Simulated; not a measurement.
## Geometry relaxation of GaH2F

The run: geometry relaxation of GaH2F. Method and program: RKS PBE0-D4/def2-TZVP.

Figures and captions count atoms from 1; the log counts them from 0 in places.

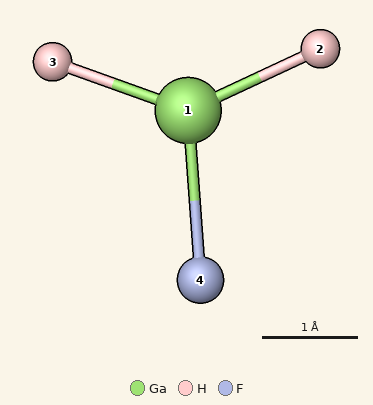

Figure 1. The input geometry (ball-and-stick view, seen at an oblique angle; atoms are numbered from 1 in the order of the input). Sticks mark near contacts.

### Key numbers

```tsv
quantity	value
outcome	converged
total energy	−55119.8337 eV
mean-field energy	−55119.8019 eV
dispersion energy	−0.0318 eV
SCF solution under orbital rotations	stable
largest force (length of the vector) at the end	0.006 eV/Å
dipole moment	2.23 D
hardware	8 threads of Arm Neoverse V2, 23 GiB of memory available, shared host
wall time	1.6 s (CPU time 8.2 s)
peak memory	0.54 GiB
```

### Input
```yaml
crystal:
  periodic: [false, false, false]
  atoms:
    - {symbol: Ga, position_ang: [-1.583690, -0.207867, -0.283717]}
    - {symbol: H, position_ang: [-1.688828, -1.225654, -1.448121]}
    - {symbol: H, position_ang: [-1.945174, 1.284696, -0.077922]}
    - {symbol: F, position_ang: [-1.179943, -1.025840, 1.264445]}
basis:
  gaussian: {orbitals: def2-TZVP}
hamiltonian: {xc: pbe0, dispersion: d4}
relax: {f_tol: 0.005, max_steps: 200}
```

Launched with:
```bash
dft run in.yaml --threads 8 --pin off --events-out ev --progress --plain --max-ram 19148MiB
```

### Log
```
Functional definition: PBE0
  name "PBE0"
  cite "Adamo & Barone, J. Chem. Phys. 110, 6158 (1999) doi:10.1063/1.478522"
  cite "Perdew, Burke & Ernzerhof, Phys. Rev. Lett. 77, 3865 (1996) doi:10.1103/PhysRevLett.77.3865"
  parent pbe
  parameter a = 0.25
  parameter kappa = 0.804
  parameter beta = 0.06672455060314922
  exchange = (1 - a)*pbe_x(kappa = kappa, mu = beta*pi^2/3) + a*exact_x
  correlation = pbe_c(beta = beta)
657 factors; their error is unknown
mean field evaluation 1: about -55116.8835 eV, gradient 4.4e1 eV
mean field evaluation 2: about -55106.1503 eV, gradient 9.6e1 eV
mean field evaluation 4: about -55119.5514 eV, gradient 4.5e0 eV
mean field evaluation 8: about -55119.7653 eV, gradient 1.6e-2 eV
mean field -55119.76528006 eV, -2025.6140125235 hartree, gradient 7.7e-5 eV, S^2 0.000000; 0 other end points of the search recorded, 0 dependent functions left out
the calculation of the forces begins
reference -55119.76530438 eV, -2025.6140134173 hartree; 21, 21 occupied and 70, 70 virtual orbitals, 657 factors
relax step   1: F+E_penalty+E_count = -55119.79698300 eV  Δ(F+E_penalty+E_count) = +0.000e0 eV  max|allowed force component| = 8.965e-1 eV/Å  Δτ_max = 0.0000 Å  (22 SCF iters, accepted)
these checks for a lower state are left out or cut short: starts, cluster_reference, orbital_swaps, neighbouring_geometries, increment
657 factors; their error is unknown
mean field evaluation 16: about -55119.7697 eV, gradient 1.8e-1 eV
mean field -55119.76976921 eV, -2025.6141774968 hartree, gradient 1.5e-5 eV, S^2 0.000000; 0 other end points of the search recorded, 0 dependent functions left out
the calculation of the forces begins
reference -55119.76979356 eV, -2025.6141783914 hartree; 21, 21 occupied and 70, 70 virtual orbitals, 657 factors
relax step   2: F+E_penalty+E_count = -55119.80145500 eV  Δ(F+E_penalty+E_count) = -4.472e-3 eV  max|allowed force component| = 6.425e-1 eV/Å  Δτ_max = 0.1317 Å  (27 SCF iters, accepted)
these checks for a lower state are left out or cut short: starts, cluster_reference, orbital_swaps, neighbouring_geometries, increment
657 factors; their error is unknown
mean field -55119.80012696 eV, -2025.6152931234 hartree, gradient 1.1e-5 eV, S^2 0.000000; 0 other end points of the search recorded, 0 dependent functions left out
the calculation of the forces begins
reference -55119.80015126 eV, -2025.6152940162 hartree; 21, 21 occupied and 70, 70 virtual orbitals, 657 factors
relax step   3: F+E_penalty+E_count = -55119.83195638 eV  Δ(F+E_penalty+E_count) = -3.050e-2 eV  max|allowed force component| = 2.229e-1 eV/Å  Δτ_max = 0.0702 Å  (27 SCF iters, accepted)
these checks for a lower state are left out or cut short: starts, cluster_reference, orbital_swaps, neighbouring_geometries, increment
657 factors; their error is unknown
mean field evaluation 32: about -55119.8019 eV, gradient 4.4e-4 eV
mean field -55119.80192220 eV, -2025.6153590973 hartree, gradient 6.5e-6 eV, S^2 0.000000; 0 other end points of the search recorded, 0 dependent functions left out
the calculation of the forces begins
reference -55119.80194651 eV, -2025.6153599907 hartree; 21, 21 occupied and 70, 70 virtual orbitals, 657 factors
relax step   4: F+E_penalty+E_count = -55119.83371397 eV  Δ(F+E_penalty+E_count) = -1.758e-3 eV  max|allowed force component| = 4.797e-3 eV/Å  Δτ_max = 0.0129 Å  (28 SCF iters, accepted)
```

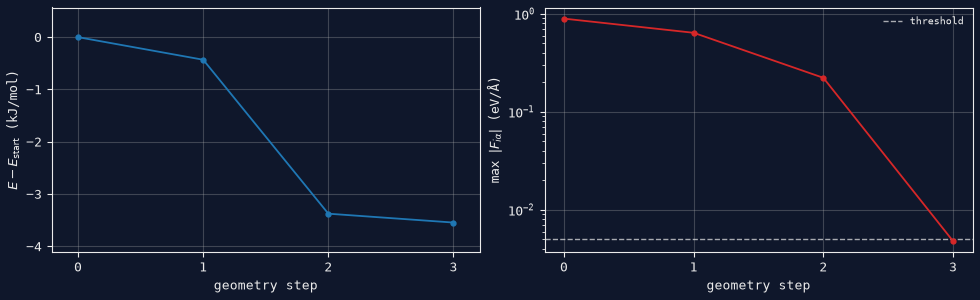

Figure 2. Progress of the relaxation, step by step (the first geometry is step 0 here and step 1 in the log).

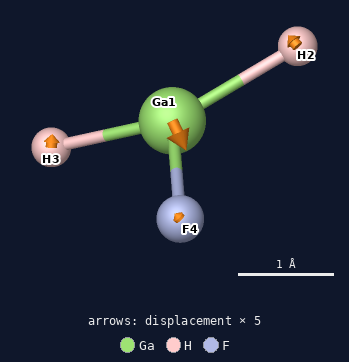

Figure 3. The starting structure with the displacements as orange arrows, magnified 5 times (ball-and-stick view, seen at a tilt). The two geometries are laid on each other by the best rigid fit. The largest move after the best rigid fit is that of Ga1, 0.070 Å. Largest moves by element: Ga 0.070 Å, H 0.032 Å, F 0.017 Å. Distances before and after: Ga1–F4 1.797 → 1.759 Å, Ga1–H2 1.550 → 1.555 Å. Among the angles that change: H2–Ga1–H3 135.8° → 132.5°, H2–Ga1–F4 111.3° → 113.8°. Over 3 geometry steps the energy falls by 3.54 kJ/mol. Largest force component: 0.9 eV/Å at the start, 0.0048 eV/Å at the end. (Atoms are counted from 1 in the order of the input.)

```
657 factors; their error is unknown
mean field -55119.80192220 eV, -2025.6153590973 hartree, gradient 9.4e-6 eV, S^2 0.000000; 1 other end points of the search recorded, 0 dependent functions left out
the calculation of the forces begins
reference -55119.80194651 eV, -2025.6153599907 hartree; 21, 21 occupied and 70, 70 virtual orbitals, 657 factors
Total energy: -55119.83373829 eV, -2025.6165283168 hartree
Atom 0 at    -1.632869    -0.237797    -0.244407 Å, force    -0.000151     0.000667    -0.000098 eV/Å
Atom 1 at    -1.673088    -1.202855    -1.463619 Å, force    -0.000753     0.001867    -0.001772 eV/Å
Atom 2 at    -1.925217     1.283015    -0.099001 Å, force    -0.000650     0.000283    -0.002927 eV/Å
Atom 3 at    -1.166460    -1.017028     1.261712 Å, force     0.001554    -0.002817     0.004797 eV/Å
Dipole moment:    -0.123343     0.206017    -0.398344 e Å
```

### Trajectory as extended XYZ (Å, eV, eV/Å), 4 frames, from step=1 to step=4
```
4
Properties=species:S:1:pos:R:3:forces:R:3 step=1 energy=-55119.79698
Ga   -1.5837   -0.2079   -0.2837   -0.1646  -0.5445   0.8965
H    -1.6888   -1.2257   -1.4481    0.1216   0.0515  -0.1255
H    -1.9452    1.2847   -0.0779    0.1198   0.0991  -0.0814
F    -1.1799   -1.0258    1.2644   -0.0768   0.3939  -0.6896
4
Properties=species:S:1:pos:R:3:forces:R:3 step=2 energy=-55119.80146
Ga   -1.7036   -0.2450   -0.2441    0.6425  -0.1553   0.3893
H    -1.6469   -1.2100   -1.4728   -0.1780   0.0608   0.1114
H    -1.9012    1.2982   -0.0956   -0.1574  -0.1455  -0.0057
F    -1.1459   -1.0178    1.2671   -0.3070   0.2400  -0.4951
4
Properties=species:S:1:pos:R:3:forces:R:3 step=3 energy=-55119.83196
Ga   -1.6341   -0.2361   -0.2476   -0.0423   0.0732  -0.1418
H    -1.6706   -1.2080   -1.4572   -0.0102  -0.0081  -0.0567
H    -1.9231    1.2809   -0.0911   -0.0160   0.0500  -0.0245
F    -1.1699   -1.0115    1.2506    0.0686  -0.1151   0.2229
4
Properties=species:S:1:pos:R:3:forces:R:3 step=4 energy=-55119.83371
Ga   -1.6329   -0.2378   -0.2444   -0.0002   0.0007  -0.0001
H    -1.6731   -1.2029   -1.4636   -0.0008   0.0019  -0.0018
H    -1.9252    1.2830   -0.0990   -0.0006   0.0003  -0.0029
F    -1.1665   -1.0170    1.2617    0.0016  -0.0028   0.0048
```

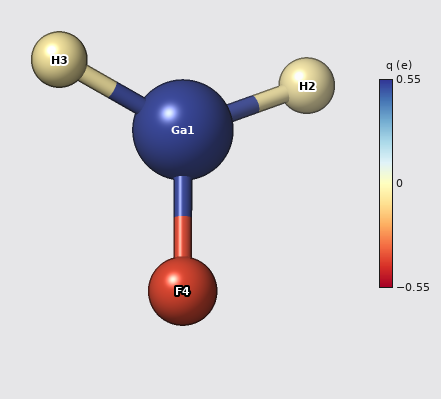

Figure 4. Mulliken charges, as the colour of each atom (ball-and-stick view, seen at a tilt; atoms are numbered from 1 in the order of the input; Mulliken charges depend strongly on the basis). By element: Ga +0.52, H −0.06 and F −0.39 e.
